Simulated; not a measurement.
# How the valence spectrum of 1T-ZrS₂ monolayer compressed by 4 % changes with photon energy

1T-ZrS₂ monolayer compressed by 4 %, a = 3.485 Å in the plane. A PBEsol calculation by the program (a plane-wave cutoff of 420 eV and 12 × 12 × 1 k-points). Each shell's density of states is weighted with its atomic cross section and its angular factor (unpolarised light, analyser at 60°) and broadened (Gaussian of 0.6 eV, Lorentzian of 0.05 eV). Atoms further below the surface count less.

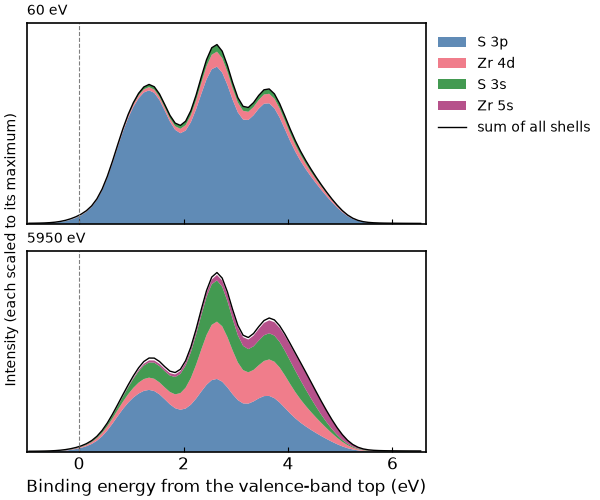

At 60 eV the plotted intensity is nearly all S 3p (91 %). At 5950 eV the plotted intensity is a mix of S 3p (46 %), Zr 4d (25 %) and S 3s (20 %). The share of Zr 4d grows the most on going to the higher photon energy. Between 60 and 5950 eV the cross section per electron falls by a factor of 73000 for S 3p and of 17000 for Zr 4d. Other strong lines lie outside the plot: S 3s at 11.7 eV and Zr 4p at 26.8 eV.

Measured spectra hold satellites and a background too, and their peaks are shifted by self-energy effects.

Measured cost: 9.7 s on 4 threads of Intel Xeon at 2.50GHz (Skylake/Cascade Lake), shared host (SCF, states at listed k-points and DOS, PBEsol, ZrS2, 3 atoms, k-mesh 12×12×1, cutoff 420 eV).
